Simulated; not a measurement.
# The substitutional impurity B_O in Al2O3 (R-3c) at charge +1, part 2 of 2

One charge state (+1) of a substitutional impurity in Al2O3 (R-3c), run in a cell of 80 host atoms with 1 O taken out and 1 B put in.

Plane-wave PAW DFT, PBEsol; relaxation and single points of a defect supercell at fixed charge in a uniform background.

So far: The starting structure; Relaxation, PBEsol.

## 2. Relaxation, PBEsol (continued)

Level of this step: plane-wave PAW DFT, PBEsol; relaxation of all atoms of a defect supercell at fixed charge in a uniform background; PAW set soft_1.

The steps of the relaxation:

| step | energy less that of the first step (eV) | largest force component (eV/Å) |
| --- | --- | --- |
| 1 | 0.0000 | 5.5974 |
| 2 | -2.7642 | 3.0078 |
| 3 | -4.2938 | 0.5293 |
| 4 | -4.3431 | 0.1117 |
| 5 | -4.3505 | 0.0529 |
| 6 | -4.3521 | 0.0438 |
| 7 | -4.3571 | 0.0928 |
| 8 | -4.3608 | 0.1499 |
| 9 | -4.3832 | 0.3546 |
| 10 | -4.5046 | 0.7813 |
| 11 | -4.9043 | 0.6589 |
| 12 | -4.8913 | 1.3553 |
| 13 | -4.9902 | 0.7400 |
| 14 | -5.0235 | 0.1886 |
| 15 | -5.0276 | 0.0176 |
| 16 | -5.0276 | 0.0174 |

Relaxation step 12 was tried and not accepted.

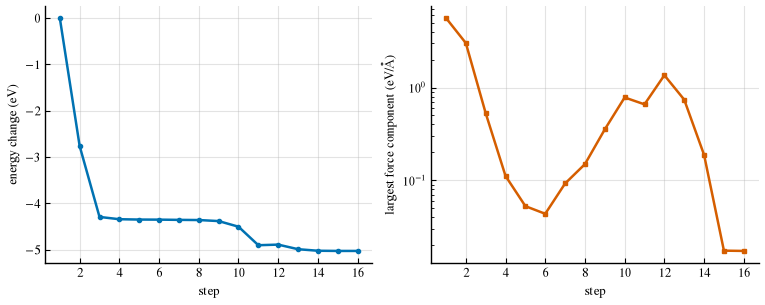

Energy and largest force along the relaxation.

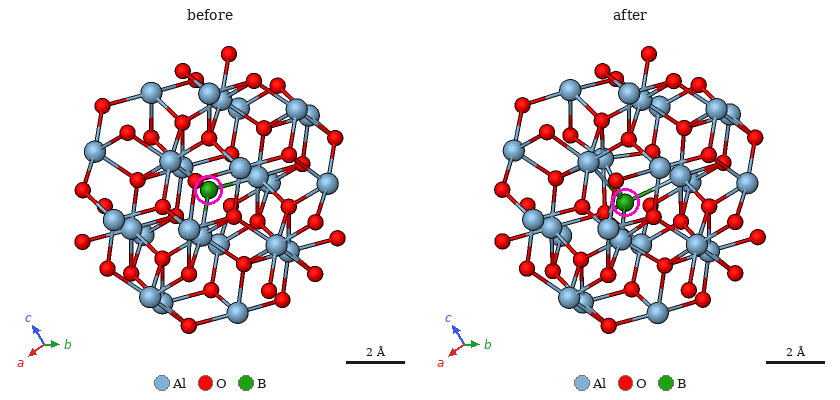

Before and after: the atoms that start within 5 Å of the centre. B49, which moves most, is ringed if it is among them.

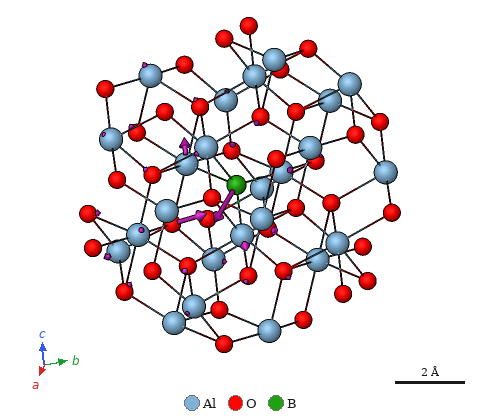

Displacements in the relaxation from the typed sites near the centre, exaggerated; the longest in the cell stands for 0.71 Å.

The atoms that moved most (Å, from the sites as typed, ahead of the random displacement):

| atom | dx | dy | dz | length |
| --- | --- | --- | --- | --- |
| B49 | 0.354 | 0.303 | -0.531 | 0.707 |
| O45 | -0.377 | 0.094 | 0.430 | 0.579 |
| Al53 | -0.116 | -0.274 | -0.052 | 0.302 |
| Al41 | 0.055 | 0.150 | 0.107 | 0.192 |
| O47 | -0.090 | 0.049 | -0.087 | 0.134 |
| Al61 | 0.103 | -0.001 | -0.076 | 0.128 |
| Al2 | -0.090 | 0.014 | -0.052 | 0.105 |
| O78 | -0.089 | 0.031 | 0.000 | 0.095 |

The largest force component ends at 0.0174 eV/Å, within the tolerance of 0.02 eV/Å. The energy fell by 5.03 eV, counted from the randomly displaced start.

Neighbours of B49 at the end:

| atom | distance (Å) |
| --- | --- |
| O45 | 1.525 |
| Al41 | 2.040 |
| Al53 | 2.044 |
| Al2 | 2.139 |
| Al54 | 2.452 |
| O47 | 2.473 |
| O80 | 2.551 |
| O46 | 2.556 |

Among the atoms that came to bonding distance: O45–B49 1.52 Å (from 2.73).

## 3. Single point on the relaxed structure

The relaxed structure is kept and the sampling changed to a 2×2×2 shifted mesh. This run also reports how far each state near the gap is spread, and the spin density at the nuclei.

The sampling is now a 2×2×2 shifted mesh.

File qp1_M2.point/input.yaml:

```yaml
crystal:
  checkpoint: "../qp1_M2.relax.run"
  host: checkpoint
total_charge: 1
basis:
  ecutwfc: 420
  xc_grid: 2
hamiltonian:
  xc: pbesol
  pseudopotentials: { kind: paw, paw: { folder: soft_1 }, xc_functional: pbe }
kpoints:
  mp_grid: { grid: [2, 2, 2], shift: [0.5, 0.5, 0.5] }
magnetization:
  spin_polarized: true
  initial_magnetization: 2
  spin_locking: { lock_magnetization: hard }
scf:
  occupations: { method: fermi_dirac, width: 0.01 }
  max_iter: 60
output:
  forces: true
  eigenvalues: true
  charged_corrections:
    epsilon: [3.29, 3.29, 3.26]
    static_epsilon: [9.66, 9.66, 11.75]
    defect_position: [0.625, 0.277916, 0.472084]
  eigenstates: { localisation: true }
  populations: true
  efg: {}
  band_densities: [{ bands: [v1, v1] }, { bands: [c1, c1] }]
  write_density: true
  write_potential: true
  volumetric_format: npy
  elf: true
checkpoint:
  read: "../qp1_M2.relax.run"
  write: "../qp1_M2.point.run"
  compress: false
  write_wavefunctions: false
  write_every: 100000
```

Run with:

```sh
dft run input.yaml --threads 4 --pin off --max-ram 7536MiB --backend cpu --events-out ev --progress --plain --runs-dir out
```

Numbers of over 12 decimals in the logs are rounded to 6 here.

The log of the run:

```text
[...]
crystal.checkpoint: the structure is that of <dir>, a `relax` run, at its step 16: its result, under pbesol at a charge of 1 e; 80 atoms read, 0 with a starting moment; crystal.structure_sha256 for this input is
[...]
Crystal: 80 atoms, lattice volume = 684.717 Å³
Basis set: ecut = 420 eV, 13355 PW (Γ), exchange–correlation on 144×144×144 points (8 copies of the dense FFT grid, shifted against one another)
Bands: 271, of which v1, the nominal top of the filled ones, is band 190 counted from 1 (189 counted from 0)
Symmetry: 1 space group operations
[...]
k-points: 4 of 8 (time reversal used)
[...]
Starting moments: Σ|m| = 2 μB on 80 of 80 sites; this step starts from the density that it was given
[...]
SCF iter   6: F=-43424.951503 eV  HF=-43424.951503 eV  |F-HF|=4.25e-9  |Δ(HF+E_count)|=   3.34e-8  Δρ=7.81e-7 (↑6.93e-7 ↓7.81e-7)  dr2=1.24e-8  dr2_m=5.69e-10  M=2.000 μB ∫|m|=2.055 μB  ethr=2.63e-11  ⟨swp⟩=15.4  Hψ=14030  notcnv=0
SCF 1 converged in 6 iterations: F = -43424.951503 eV  dr2 = 1.24e-8
[...]
SCF converged after 6 iterations
Stability checked in part: among states of this total moment the steps that led to this state did not find it unstable. No probe was made; neither looks for a lower state of another moment (fixed_total_moment; see scf.lower_state_search)
Magnetization: 2.0000 μB (191.0000 up, 189.0000 down)
Absolute magnetization: 2.0581 μB (∫|ρ↑−ρ↓|, with the PAW one-centre terms)
[...]
Per-site moments (μB) at R_I (Å): [(0.000120137, 0.760504), (0.028133, 0.760964), (0.000241938, 0.767744), [... 77 left out ...]
Free energy (F): -43424.951503 eV
[...]
Internal energy: -43424.951503 eV  (E = F + TS)
E sigma→0 (E₀):  -43424.951503 eV
Fermi energy:    10.907939 (↑ 12.188345, ↓ 9.534899) eV
[...]
--- Forces (eV/Å), atoms counted from 1 ---
  atom   1  Al    -0.00419878    -0.00071989    -0.00143902
  atom   2  Al    -0.00415636    -0.00847602     0.01116784
  [... 13 atoms left out ...]
  atom  16  O     -0.00252052    -0.00299065    -0.00797696
  [... 24 atoms left out ...]
  atom  41  Al     0.00308205    -0.01235037    -0.01064142
  [... 3 atoms left out ...]
  atom  45  O      0.00610624     0.00315363    -0.03104619
  [... 3 atoms left out ...]
  atom  49  B      0.01197452    -0.00219525     0.01401186
  [... 3 atoms left out ...]
  atom  53  Al     0.00484480    -0.00046203     0.01325401
  atom  54  Al     0.00015588     0.00535975    -0.01432708
  [... 2 atoms left out ...]
  atom  57  O     -0.00308598    -0.00013131    -0.00408995
  atom  58  O     -0.00891834     0.00507923    -0.00992449
  [... 21 atoms left out ...]
  atom  80  O     -0.00342669     0.01317608     0.00397849
  max |Σ_I F_I| component: 2.52e-5 eV/Å
--- PAW observables at the nuclei: V_zz in 10²¹ V/m², potentials from the cell's mean, atoms counted from 1 ---
  [... 2 lines on atoms farther from the defect left out ...]
  atom   2  Al V_zz =    -1.542207   η = 0.7363   by run symmetry: allowed
            electrostatic potential = -1231.868623 V   contact ρ = 10083.000768 e/Å³   contact ρ_s (e/Å³): all electrons +1.453830, valence +1.475580
  [... 26 lines on atoms farther from the defect left out ...]
  atom  16  O  V_zz =    -3.667098   η = 0.7018   by run symmetry: allowed
[...]
atom  41  Al V_zz =    -2.547224   η = 0.3529   by run symmetry: allowed
[...]
atom  45  O  V_zz =    +6.781288   η = 0.4269   by run symmetry: allowed
[...]
atom  49  B  V_zz =    +0.726100   η = 0.1060   by run symmetry: allowed
[...]
atom  53  Al V_zz =    -2.421461   η = 0.5313   by run symmetry: allowed
[...]
atom  54  Al V_zz =    +0.980814   η = 0.9657   by run symmetry: allowed
[...]
atom  57  O  V_zz =    -4.035582   η = 0.5850   by run symmetry: allowed
[...]
atom  58  O  V_zz =    -4.051559   η = 0.2623   by run symmetry: allowed
[...]
atom  80  O  V_zz =    -2.827286   η = 0.4271   by run symmetry: allowed
[...]
F Makov-Payne    = n/a  (the rows are of the electrons' constant alone; dft place-levels tells what screens the charge)
[...]
--- Band table (eV; the first three rows and the last of 8) ---
[...]
[... further k-points left out ...]
--- Löwdin populations: 80 sites ---
  site symbol       q [e]    m [muB]
     0     Al      1.7318    -0.0002
     1     Al      1.8148     0.0796
  [... 13 atoms left out ...]
    15      O      6.7655     0.0343
  [... 24 atoms left out ...]
    40     Al      1.8387     0.0700
  [... 3 atoms left out ...]
    44      O      6.5437     0.0680
  [... 3 atoms left out ...]
    48      B      3.4253     1.2219
  [... 3 atoms left out ...]
    52     Al      1.7409     0.0454
    53     Al      1.7684     0.0441
  [... 2 atoms left out ...]
    56      O      6.7655     0.0019
    57      O      6.7637     0.0298
  [... 21 atoms left out ...]
    79      O      6.7633     0.0544
  spilling = 0.007879 (of n_electrons = 380.000000)
--- Band densities, each state counted as filled ---
  window                                       electrons  max residual (eV)  cut levels
  bands: [v1, v1]                    1.000000 + 1.000000             2.3e-4           0
  bands: [c1, c1]                    1.000000 + 1.000000             2.5e-4           0
```

Elapsed: 2.2 min, on 4 threads of Arm Neoverse V1, shared host; peak memory 3.9 GiB; 8.5 min of CPU time.

Under PBEsol at a 2×2×2 shifted mesh the largest force component on this structure is 0.03 eV/Å.

States next to the filling edge at the first k-point, on the run's own zero (eigenstates.tsv). The participation number counts the atoms that a state is spread over, of 80; bands count from 0.

| spin | band | energy (eV) | occupation | participation | largest share on | share |
| --- | --- | --- | --- | --- | --- | --- |
| down | 183 | 7.258 | 1.00 | 33.1 | O37 | 0.09 |
| down | 184 | 7.277 | 1.00 | 32.7 | O47 | 0.06 |
| down | 185 | 7.295 | 1.00 | 39.2 | O37 | 0.05 |
| down | 186 | 7.408 | 1.00 | 43.6 | O55 | 0.04 |
| down | 187 | 7.454 | 1.00 | 46.3 | O19 | 0.04 |
| down | 188 | 7.836 | 1.00 | 8.3 | B49 | 0.32 |
| down | 189 | 11.181 | 0.00 | 4.6 | B49 | 0.43 |
| down | 190 | 12.028 | 0.00 | 4.5 | B49 | 0.44 |
| down | 191 | 13.785 | 0.00 | 55.0 | Al61 | 0.06 |
| down | 192 | 14.723 | 0.00 | 30.0 | B49 | 0.10 |
| down | 193 | 15.595 | 0.00 | 67.0 | Al61 | 0.04 |
| up | 185 | 7.279 | 1.00 | 35.9 | O36 | 0.06 |
| up | 186 | 7.387 | 1.00 | 39.2 | B49 | 0.07 |
| up | 187 | 7.401 | 1.00 | 40.9 | O58 | 0.06 |
| up | 188 | 7.444 | 1.00 | 44.9 | O80 | 0.04 |
| up | 189 | 9.813 | 1.00 | 4.6 | B49 | 0.43 |
| up | 190 | 10.672 | 1.00 | 4.2 | B49 | 0.46 |
| up | 191 | 13.699 | 0.00 | 44.7 | Al61 | 0.06 |
| up | 192 | 14.459 | 0.00 | 28.0 | B49 | 0.12 |
| up | 193 | 15.516 | 0.00 | 71.6 | B49 | 0.03 |
| up | 194 | 15.845 | 0.00 | 20.5 | Al61 | 0.17 |
| up | 195 | 16.306 | 0.00 | 47.2 | Al54 | 0.06 |

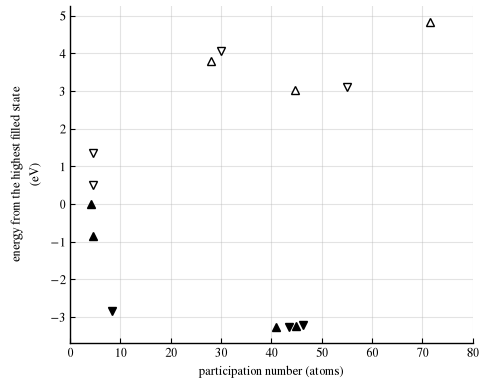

States next to the filling edge at the first k-point: energy against spread. Filled marks are occupied, open marks empty; triangles up and down are the spins.

Under PBEsol at the first k-point of a 2×2×2 shifted mesh, the highest filled state is spin up, spread over 4 of 80 atoms, and the lowest empty one, 0.51 eV above it, is spin down, spread over 5 of 80 atoms.

Löwdin populations of the atoms near the centre, and their excess over far atoms of the same element, which can also hold differences between inequivalent host sites (the log counts sites from 0):

| atom | distance from the centre (Å) | electrons | excess |
| --- | --- | --- | --- |
| B49 | 0.70 | 3.425 | - |
| Al2 | 1.97 | 1.815 | 0.081 |
| Al54 | 1.98 | 1.768 | 0.035 |
| Al41 | 2.05 | 1.839 | 0.105 |
| Al53 | 2.15 | 1.741 | 0.008 |
| O45 | 2.17 | 6.544 | -0.225 |
| O16 | 2.59 | 6.765 | -0.003 |
| O80 | 2.60 | 6.763 | -0.005 |

The largest moments in the atoms' spheres: B49 0.34, O47 0.06, O80 0.05, O45 0.05, O18 0.05, O50 0.04 μB.

Isotropic hyperfine couplings from the contact spin densities (Fermi contact term with core polarisation, no dipolar part), the largest:

| atom | isotope | distance from the centre (Å) | contact spin density (e/Å³) | A (MHz) |
| --- | --- | --- | --- | --- |
| Al2 | 27Al | 1.97 | 1.45 | 125.6 |
| Al41 | 27Al | 2.05 | 1.20 | 103.8 |
| Al54 | 27Al | 1.98 | 0.456 | 39.4 |
| Al53 | 27Al | 2.15 | 0.383 | 33.1 |
| B49 | 11B | 0.70 | 0.282 | 29.9 |
| O80 | 17O | 2.60 | 0.484 | -21.7 |
| O47 | 17O | 2.86 | 0.435 | -19.6 |
| O18 | 17O | 2.71 | 0.369 | -16.6 |
| O50 | 17O | 2.95 | 0.315 | -14.1 |
| O46 | 17O | 2.95 | 0.275 | -12.3 |

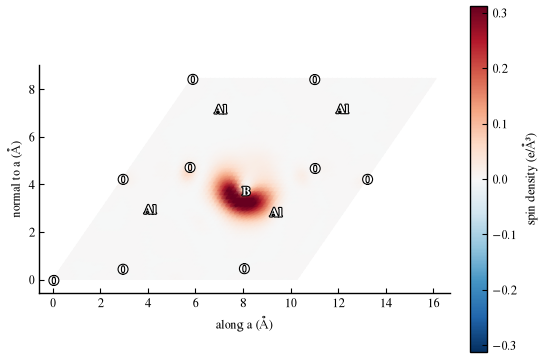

Spin density in the ac plane at fractional y = 0.278, through the centre, with atoms of Al and O and B within 0.45 Å of it.

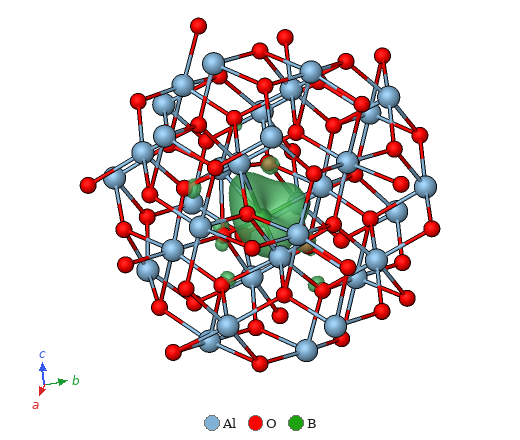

Surface of spin density = 0.096 e/Å³, which holds about 50 % of the integral of its size. Atoms within 5.5 Å of the centre are drawn.

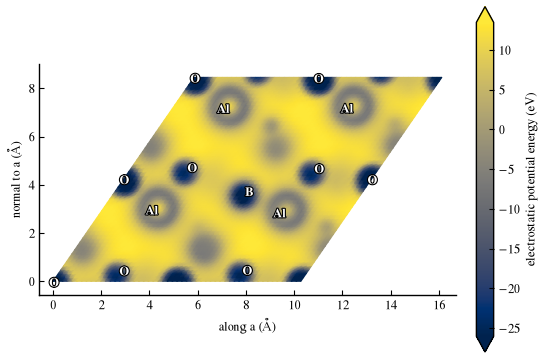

Electrostatic potential energy in the ac plane at fractional y = 0.278, through the centre, with atoms of Al and O and B within 0.45 Å of it. With pseudopotentials it is smooth inside the atoms' cores, unlike the true potential.

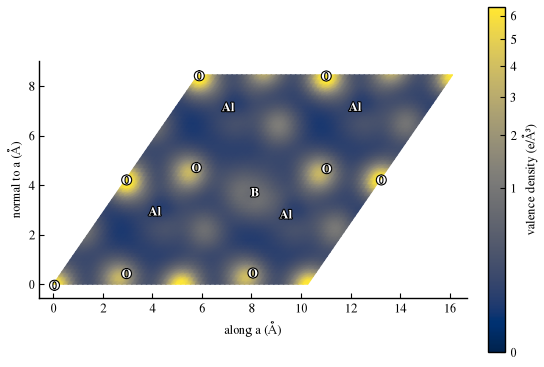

Valence density in the ac plane at fractional y = 0.278, through the centre, with atoms of Al and O and B within 0.45 Å of it. It is the smooth field of the valence electrons, not physical close to the nuclei. The colour scale is stretched toward low values.

From the caveats of place-levels on the PBEsol run of this state at a 2×2×2 shifted mesh, each cut to its opening words:

- charge +1 (2 μB): its alignment with the host at atomic sites is doubtful: the mean over the far sites moves by +0.0542 eV from their farther parts to their nearer, more than [...]
- charge +1 (2 μB): its displacements don't fall off away from the defect: farther atoms stand 0.031 Å off the host's places

## 4. Summary of results

```json
{
 "charge": "+1",
 "total moment": "2.00 μB, locked in the input",
 "energy over the lowest state of this charge, uncorrected": "0.74 eV",
 "energy gained in the first finished relaxation of this state as set up": "5.03 eV, from the randomly displaced start",
 "largest displacement from the ideal sites": "0.71 Å",
 "neighbours of B49": "O 1.52, Al 2.04, Al 2.04, Al 2.14, Al 2.45, O 2.47 Å",
 "correction by place-levels, image charge and alignment (PBEsol)": "0.17 eV",
 "move of B49 off its site": "0.71 Å",
 "highest filled state at the first k-point": "spin up, spread over 4 of 80 atoms",
 "lowest empty state at the first k-point": "0.51 eV above it, spin down, spread over 5 of 80 atoms",
 "largest contact hyperfine coupling": "126 MHz (27Al, Al2)"
}
```

What this shows: At charge +1 the cell relaxes by 5.03 eV from its start (a figure that depends in part on that start) in its first finished relaxation; after the last one (PBEsol) atoms stand up to 0.71 Å from the ideal sites; at the first k-point the highest filled state is spread over 4 of 80 atoms and the lowest empty one lies 0.51 eV above it. place-levels (PBEsol) holds charge +1 at 0 μB (lowest) and 2 μB (0.74 eV over the lowest), and puts (+1/0) at 3.88 eV (no change of the lowest state) above the valence top, with a gap of 6.04 eV. Another run of this charge, with another spin or start, lies 0.74 eV lower under PBEsol at a 2×2×2 shifted mesh, so this is not the ground state. The energy fell by 5.028 eV from the randomly displaced start; against the sites as typed, B49 ends farthest off, by 0.71 Å. B49 ends 0.70 Å from where it was put, so the defect's name tells the start alone. What this leaves open: PBEsol makes the gap too small and tends to spread out bound carriers.

[Logs are printed without paths, hosts, clocks, repeated set-up lines and the standing remarks that a program may print on its own settings, such as how far it seeks lower states.]

[Hosts, paths, dates, database ids (printed as entryN), source tags and the programs' standing remarks are cut or masked in the printed files.]

[A defect's name tells the site on which it was built; relaxed atoms can leave that site.]

[For some hosts the program warned that the k-mesh of the response run may be too coarse for force constants and the static dielectric constant; such warnings are not shown here.]
